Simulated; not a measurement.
# V_Rh in MgRh2O4 (Fd-3m), charge +1, part 2 of 2

How does the lattice of MgRh2O4 (Fd-3m) respond to V_Rh at charge +1, and which states lie at the filling edge? The model is a cell of 56 host atoms with 1 Rh taken out.

Plane-wave PAW DFT, PBEsol; relaxation and single points of a defect supercell at fixed charge in a uniform background.

So far: Starting point; Relaxation, PBEsol.

### 2. Relaxation, PBEsol (continued)

Level of this step: plane-wave PAW DFT, PBEsol; relaxation of all atoms of a defect supercell at fixed charge in a uniform background.

Relaxation path:

```
step  energy less that of the first step (eV)  largest force component (eV/Å)
   1                                   0.0000                          3.4330
   2                                  -2.3552                          1.2867
   3                                  -2.8415                          0.3311
   4                                  -2.8745                          0.1172
   5                                  -2.8854                          0.0307
   6                                  -2.8862                          0.0218
   7                                  -2.8868                          0.0136
   8                                  -2.8869                          0.0150
   9                                  -2.8870                          0.0058
  10                                  -2.8871                          0.0048
  11                                  -2.8871                          0.0054
  12                                  -2.8871                          0.0044
```

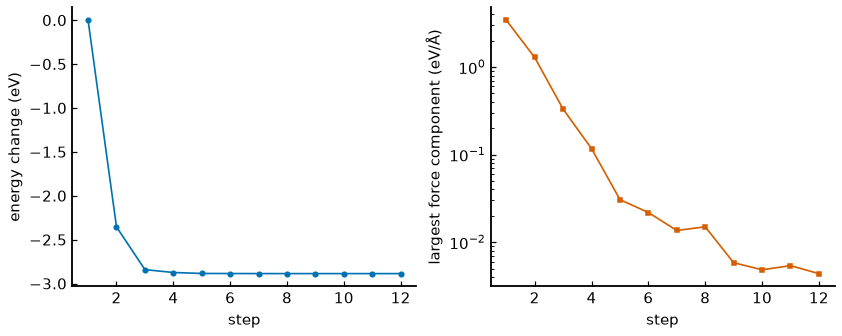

Energy and largest force along the relaxation.

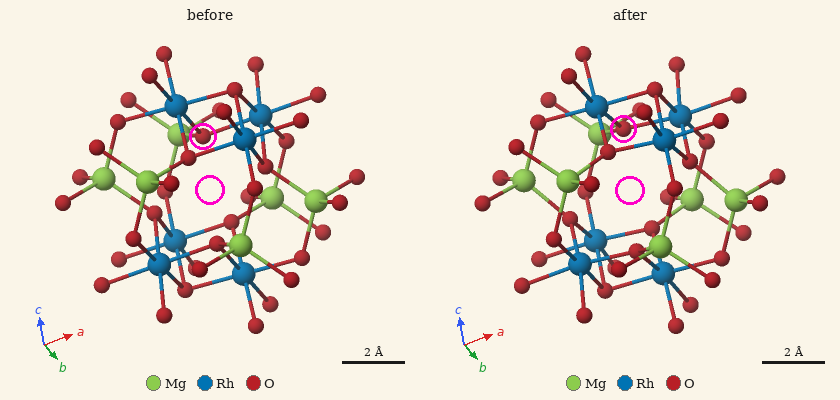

Before and after: the atoms that start within 5 Å of the centre. O44, which moves most, is ringed if it is among them. A ring with no atom in it marks the empty centre.

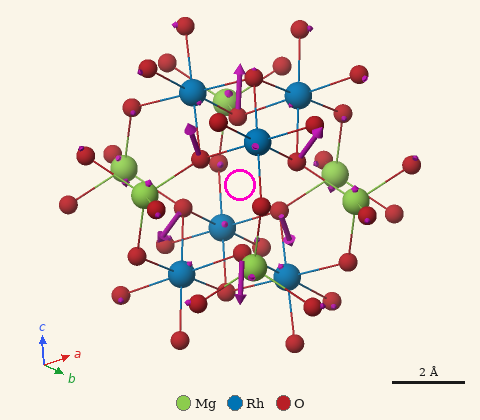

Displacements in the relaxation from the typed sites near the centre, exaggerated, the mean shift taken out; the longest in the cell stands for 0.25 Å. A ring marks the centre wherever it is empty.

The atoms that moved most (Å, from the sites as typed, ahead of the random displacement, the mean shift of all atoms taken out):

```
atom      dx      dy      dz  length
 O44   0.088  -0.088   0.218   0.251
 O54   0.211  -0.083   0.090   0.244
 O41   0.083  -0.211   0.090   0.244
 O36  -0.084   0.084  -0.212   0.243
 O32  -0.084   0.210  -0.088   0.243
 O28  -0.210   0.084  -0.088   0.243
 Mg1   0.033  -0.032   0.011   0.047
 Mg5  -0.014   0.026  -0.035   0.046
```

The largest force component ends at 0.0044 eV/Å, within the tolerance of 0.02 eV/Å. The energy fell by 2.89 eV, counted from the randomly displaced start.

The atoms nearest to the centre after the run:

```
atom  distance (Å)
 O28         2.259
 O32         2.261
 O36         2.263
 O41         2.265
 O54         2.267
 O44         2.272
Rh16         2.982
Rh20         2.983
 Rh9         2.984
Rh19         2.984
Rh10         2.995
Rh22         2.997
```

### 3. Levels and charges at this geometry

This run also reports how far each state near the gap is spread, and the spin density at the nuclei.

Input file qp1_M2.point/input.yaml:

```yaml
crystal:
  checkpoint: "../qp1_M2.relax.run"
  host: checkpoint
total_charge: 1
basis:
  ecutwfc: 420
  xc_grid: 2
hamiltonian:
  xc: pbesol
kpoints:
  mp_grid: { grid: [1, 1, 1] }
magnetization:
  spin_polarized: true
  initial_magnetization: 2
  spin_locking: { lock_magnetization: hard }
scf:
  occupations: { method: fermi_dirac, width: 0.01 }
  max_iter: 60
output:
  forces: true
  eigenvalues: true
  charged_corrections:
    epsilon: 7.23
    static_epsilon: 10.77
    defect_position: [0.375, 0.125, 0.375]
  eigenstates: { localisation: true }
  populations: true
  efg: {}
checkpoint:
  read: "../qp1_M2.relax.run"
  write: "../qp1_M2.point.run"
  compress: false
  write_wavefunctions: false
  write_every: 100000
```

The run is started by

```bash
dft run input.yaml --threads 4 --pin off --max-ram 6594MiB --backend cpu --events-out ev --progress --plain --runs-dir out
```

Numbers of over 12 decimals in the logs are rounded to 6 here.

Output:

```text
[...]
crystal.checkpoint: the structure is that of <dir>, a `relax` run, at its step 12: its result, under pbesol at a charge of 1 e; 55 atoms read, 0 with a starting moment; crystal.structure_sha256 for this input is
Rh: output.efg is read without spin–orbit coupling, which moves field gradients at and beside such atoms by some per cent and up to a factor of two; PAW files take it under magnetization.noncollinear and magnetization.spin_orbit
[...]
Crystal: 55 atoms, lattice volume = 619.914 Å³
Basis set: ecut = 420 eV, 12149 PW (Γ), exchange–correlation on 120×120×120 points (8 copies of the dense FFT grid, shifted against one another)
Bands: 319, of which v1, the nominal top of the filled ones, is band 263 counted from 1 (262 counted from 0)
Symmetry: 1 space group operations
[...]
k-points: 1
[...]
Stability of the state it starts from, as read at its close in the collinear treatment: not read negative (Ritz values of 1 − χ₀K, real part plus size of imaginary part, from 0.96 to 1.0, by its mixing steps under no symmetry); [...]
Starting moments: Σ|m| = 2 μB on 55 of 55 sites; this step starts from the density that it was given
[...]
iter 1 solved again at ethr=6.10e-8 eV; its pass at ethr=3.10e-3 eV (dr2=3.21e-4 eV) is discarded
[...]
SCF iter  10: F=-128324.796495 eV  HF=-128324.796495 eV  |F-HF|=4.74e-9  |Δ(HF+E_count)|=  8.15e-10  Δρ=6.30e-7 (↑3.59e-7 ↓6.30e-7)  dr2=7.35e-9  dr2_m=4.32e-10  M=2.000 μB ∫|m|=2.147 μB  ethr=4.27e-12  ⟨swp⟩=2.0  Hψ=1168  notcnv=0
SCF 1 converged in 10 iterations: F = -128324.796495 eV  dr2 = 7.35e-9
[...]
SCF converged after 10 iterations
[...]
Magnetization: 2.0000 μB (264.0000 up, 262.0000 down)
Absolute magnetization: 2.0961 μB (∫|ρ↑−ρ↓|, with the PAW one-centre terms)
[...]
Per-site moments (μB) at R_I (Å): [(0.000106524, 0.810407), (0.000450441, 0.815702), (0.000450266, 0.815741), [... 52 left out ...]
Free energy (F): -128324.796495 eV
[...]
Internal energy: -128324.793689 eV  (E = F + TS)
E sigma→0 (E₀):  -128324.795092 eV
Entropy (-TS):   -0.002806 eV (-0.051 meV/atom)
Fermi energy:    11.427615 (↑ 11.614704, ↓ 11.401253) eV
[...]
--- Forces (eV/Å), atoms counted from 1 ---
  atom   1  Mg    -0.00173789     0.00107983     0.00097327
  atom   2  Mg     0.00011858     0.00003511     0.00059174
  [... 6 atoms left out ...]
  atom   9  Rh     0.00281220     0.00487699    -0.00044882
  [... 6 atoms left out ...]
  atom  16  Rh     0.00181444    -0.00185970     0.00357489
  [... 2 atoms left out ...]
  atom  19  Rh    -0.00218810     0.00165812     0.00283060
  atom  20  Rh    -0.00324647    -0.00394687     0.00059058
  [... 7 atoms left out ...]
  atom  28  O     -0.00122585     0.00102014    -0.00128793
  [... 3 atoms left out ...]
  atom  32  O     -0.00047371     0.00041017    -0.00003839
  [... 3 atoms left out ...]
  atom  36  O     -0.00191096     0.00097814     0.00120097
  [... 4 atoms left out ...]
  atom  41  O     -0.00014448    -0.00057933    -0.00125200
  [... 2 atoms left out ...]
  atom  44  O      0.00300198    -0.00276292     0.00011781
  [... 9 atoms left out ...]
  atom  54  O      0.00036783    -0.00001667    -0.00096918
  [... 1 atom left out ...]
  max |Σ_I F_I| component: 1.39e-5 eV/Å
--- PAW observables at the nuclei: V_zz in 10²¹ V/m², potentials from the cell's mean, atoms counted from 1 ---
  [... 16 lines on atoms farther from the defect left out ...]
  atom   9  Rh V_zz =    -6.642479   η = 0.0790   by run symmetry: allowed
            electrostatic potential = -7016.989555 V   contact ρ = 788664.628111 e/Å³   contact ρ_s (e/Å³): all electrons -0.172040, valence +0.051824
  [... 12 lines on atoms farther from the defect left out ...]
  atom  16  Rh V_zz =    -6.453348   η = 0.0170   by run symmetry: allowed
[...]
atom  19  Rh V_zz =    -6.633050   η = 0.0850   by run symmetry: allowed
[...]
atom  20  Rh V_zz =    -6.628872   η = 0.0746   by run symmetry: allowed
[...]
atom  28  O  V_zz =    -5.534979   η = 0.8678   by run symmetry: allowed
[...]
atom  32  O  V_zz =    -5.519245   η = 0.8678   by run symmetry: allowed
[...]
atom  36  O  V_zz =    -5.493047   η = 0.8574   by run symmetry: allowed
[...]
atom  41  O  V_zz =    -5.541940   η = 0.8405   by run symmetry: allowed
[...]
atom  44  O  V_zz =    -5.897845   η = 0.8618   by run symmetry: allowed
[...]
atom  54  O  V_zz =    -5.546035   η = 0.8392   by run symmetry: allowed
[...]
--- Charged-cell corrections in eV (Makov–Payne, q = +1.000 e, ε = 7.230 of the electrons, 10.770 with the ions) ---
[...]
E_corr1          = +0.331369  (monopole, q²α_M/2εL)
  F Makov-Payne    = n/a  (the rows are of the electrons' constant alone; dft place-levels tells what screens the charge)
[...]
--- Band table (eV) ---
[...]
--- Löwdin populations: 55 sites ---
  site symbol       q [e]    m [muB]
     0     Mg      8.3970    -0.0008
     1     Mg      8.3996    -0.0006
  [... 6 atoms left out ...]
     8     Rh     15.8631     0.1099
  [... 6 atoms left out ...]
    15     Rh     15.8646     0.1071
  [... 2 atoms left out ...]
    18     Rh     15.8629     0.1088
    19     Rh     15.8632     0.1106
  [... 7 atoms left out ...]
    27      O      6.7743     0.0552
  [... 3 atoms left out ...]
    31      O      6.7739     0.0553
  [... 3 atoms left out ...]
    35      O      6.7717     0.0567
  [... 4 atoms left out ...]
    40      O      6.7708     0.0597
  [... 2 atoms left out ...]
    43      O      6.7790     0.0552
  [... 9 atoms left out ...]
    53      O      6.7707     0.0597
  [... 1 atom left out ...]
  spilling = 0.004438 (of n_electrons = 526.000000)
```

It took 18 s on 4 threads of Arm Neoverse V2, shared host; peak memory 1.4 GiB.

In the SCF lines HF is the Harris–Foulkes energy and dr2 the Hartree energy of the density residual, in eV; the loop may stop once dr2 is under the threshold and the program's other checks hold. Hψ counts applications of the Hamiltonian.

From eigenstates.tsv, first k-point; energies on the run's zero. The participation number counts the atoms that a state is spread over, of 55; bands count from 0.

```
spin  band  energy (eV)  occupation  participation  largest share on  share
down   256       11.265        1.00           25.4              Rh17   0.08
down   257       11.282        1.00           22.2              Rh16   0.09
down   258       11.321        1.00           18.9              Rh23   0.12
down   259       11.331        1.00           13.6              Rh23   0.17
down   260       11.350        0.99           15.6              Rh17   0.12
down   261       11.363        0.98           17.7              Rh15   0.13
down   262       11.437        0.03           20.1              Rh14   0.09
down   263       11.594        0.00           14.0              Rh19   0.11
down   264       11.976        0.00           16.3              Rh19   0.09
down   265       12.495        0.00           29.4              Rh17   0.07
down   266       12.514        0.00           25.7              Rh14   0.09
  up   258       11.277        1.00           15.1              Rh23   0.16
  up   259       11.284        1.00           13.5              Rh12   0.16
  up   260       11.303        1.00           15.1              Rh17   0.13
  up   261       11.321        1.00           18.0              Rh15   0.11
  up   262       11.325        1.00           21.4              Rh15   0.08
  up   263       11.419        1.00           14.4              Rh19   0.11
  up   264       11.811        0.00           16.2              Rh19   0.08
  up   265       12.462        0.00           29.2              Rh17   0.07
  up   266       12.475        0.00           26.1              Rh14   0.08
  up   267       12.609        0.00           28.2              Rh11   0.08
  up   268       12.621        0.00           29.2              Rh21   0.07
```

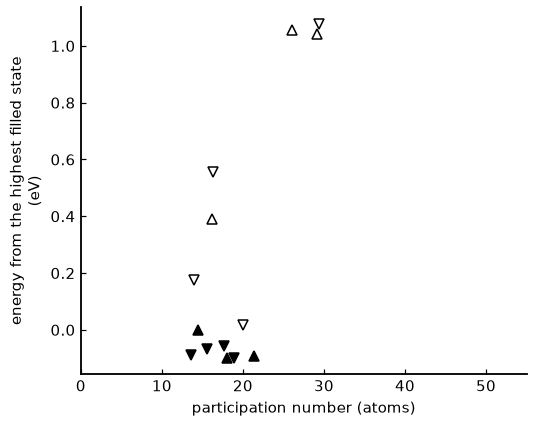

States next to the filling edge at the first k-point: energy against spread. Filled marks are occupied, open marks empty; triangles up and down are the spins.

Under PBEsol at the zone centre alone, the highest filled state is spin up, spread over 14 of 55 atoms, and the lowest empty one, 0.02 eV above it, is spin down, spread over 20 of 55 atoms.

Löwdin populations of the atoms near the centre, and their excess over far atoms of the same element, which can also hold differences between inequivalent host sites (the log counts sites from 0):

```
atom  distance from the centre (Å)  electrons  excess
 O28                          2.26      6.774  -0.028
 O32                          2.26      6.774  -0.029
 O36                          2.26      6.772  -0.031
 O41                          2.27      6.771  -0.032
 O54                          2.27      6.771  -0.032
 O44                          2.27      6.779  -0.024
Rh16                          2.98     15.865  -0.119
Rh20                          2.98     15.863  -0.121
```

The largest moments in the atoms' spheres: Rh22 0.10, Rh10 0.10, Rh20 0.10, Rh9 0.10, Rh19 0.10, Rh16 0.09 μB.

Contact couplings A = (2/3) μ0 ge μB gN μN ρs / (2S h), for each element's most abundant magnetic isotope:

```
atom  isotope  distance from the centre (Å)  contact spin density (e/Å³)  A (MHz)
Rh21    103Rh                          5.22                       -0.238      2.5
Rh11    103Rh                          5.22                       -0.233      2.4
Rh14    103Rh                          6.01                       -0.210      2.2
Rh13    103Rh                          6.01                       -0.207      2.2
Rh16    103Rh                          2.98                       -0.189      2.0
Rh10    103Rh                          3.00                       -0.188      2.0
Rh22    103Rh                          3.00                       -0.188      2.0
Rh17    103Rh                          5.22                       -0.179      1.9
Rh20    103Rh                          2.98                       -0.174      1.8
Rh18    103Rh                          5.22                       -0.173      1.8
```

From the caveats of place-levels on the PBEsol run of this state at the zone centre alone, each cut to its opening words:

- charge +1 (2 μB): how wide its charge is, is not read beside other atoms or cores, and a band state would take no correction
- charge +1 (2 μB): its only k-point is the zone centre, where a defect's energies can be off by tenths of an eV or more
- charge +1 (2 μB): a band-filling correction moves a carrier to the host's band edge, which changes its energy by -0.129 eV
- charge +1 (2 μB): its alignment with the host at atomic sites is doubtful: the mean over the far sites moves by +0.1427 eV from their farther parts to their nearer, more than [...]
- charge +1 (2 μB): its displacements don't fall off away from the defect: farther atoms stand 0.018 Å off the host's places
- charge +1 (2 μB): its moments are held at its close (magnetization.spin_locking), by a field of 0.009 eV a Bohr magneton, and its energy and levels are of the state that this [...]
- charge +1 (2 μB): flagged: stability check not made

### 4. Outcome

| Item | Value |
| --- | --- |
| charge | +1 |
| total moment | 2.00 μB, locked in the input |
| energy gained in the first finished relaxation of this state as set up | 2.89 eV, from the randomly displaced start |
| largest displacement from the ideal sites | 0.25 Å |
| atoms nearest to the centre | O 2.26, O 2.26, O 2.26, O 2.27, O 2.27, O 2.27 Å |
| highest filled state at the first k-point | spin up, spread over 14 of 55 atoms |
| lowest empty state at the first k-point | 0.02 eV above it, spin down, spread over 20 of 55 atoms |
| largest moment in an atom's sphere | 0.10 μB on Rh22; 5 others come within a tenth of that |

In words: At charge +1 the cell relaxes by 2.89 eV from its start (a figure that depends in part on that start) in its first finished relaxation; after the last one (PBEsol) atoms stand up to 0.25 Å from the ideal sites; at the first k-point the highest filled state is spread over 14 of 55 atoms and the lowest empty one lies 0.02 eV above it. place-levels (PBEsol) holds charge +1 at 2 μB (lowest) and 0 μB (0.04 eV over the lowest), and puts (+1/0) at 0.00 eV (with band filling) above the valence top, with a gap of 1.05 eV. The energy fell by 2.887 eV from the randomly displaced start; against the sites as typed, O44 ends farthest off, by 0.25 Å, once the mean shift is taken out. Under PBEsol at the zone centre alone, the place-levels run that reads this state adds a band-filling term of -0.13 eV, which it does where it finds carriers beyond a band edge of the host. Under PBEsol the spin or a carrier reads as spread out; as far as it is, those hyperfine couplings shrink as the cell grows and aren't those of a centre alone. Keep in mind: sampling at the zone centre alone can move energies of charged and open-shell states by tenths of an eV or more in cells of this size; the images are only 8.5 Å apart; PBEsol makes the gap too small and tends to spread out bound carriers; spin–orbit coupling, which can matter with heavy atoms, is left out.

[Logs are printed without paths, hosts, clocks, repeated set-up lines and the standing remarks that a program may print on its own settings, such as how far it seeks lower states.]

[Hosts, paths, dates, database ids (printed as entryN), source tags and the programs' standing remarks are cut or masked in the printed files.]

[A defect's name tells the site on which it was built; relaxed atoms can leave that site.]

[For some hosts the program warned that the k-mesh of the response run may be too coarse for force constants and the static dielectric constant; such warnings are not shown here.]
